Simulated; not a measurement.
# How the magnetic order of MnSi melts

MnSi (space group P2₁3, No. 198), a = 4.548 Å. Classical Heisenberg spins (864 of them), simulated by Monte Carlo with exchange couplings computed with PBEsol.

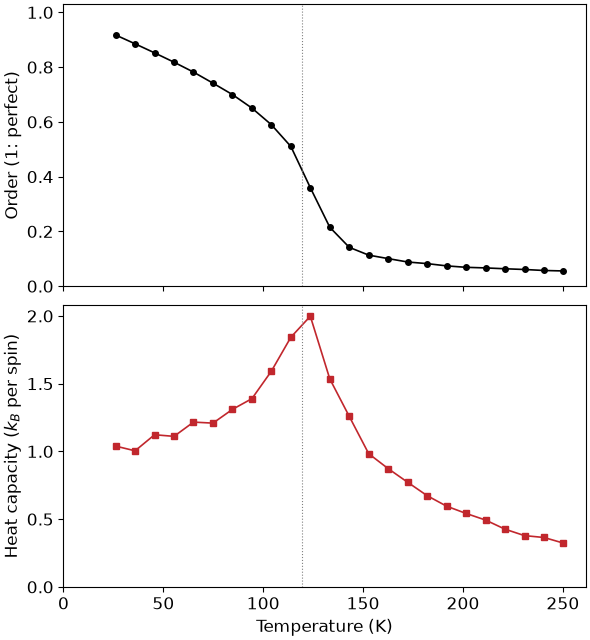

The heat capacity peaks near 120 K, where the ferromagnetic order breaks down; the grid of temperatures makes this uncertain by some 10 K. Mean-field theory with the same couplings puts the transition at 221 K, about 90 % higher, because it leaves out the fluctuations of neighbouring spins. Couplings and temperature belong to the order that was computed; the real material may order differently. Above the peak a little order remains because the simulated piece of crystal is finite, and the scatter of the points is statistical. Towards low temperature the heat capacity tends to one k_B per spin, not to zero: the spins are classical vectors.

The run (SCF, exchange couplings and bands, from a saved state, PBEsol, spin-polarised, MnSi, 8 atoms, k-mesh 8×8×8, cutoff 420 eV) took 25 min on 4 threads of Arm Neoverse V1, shared host. The earlier runs whose files it reads are not counted.
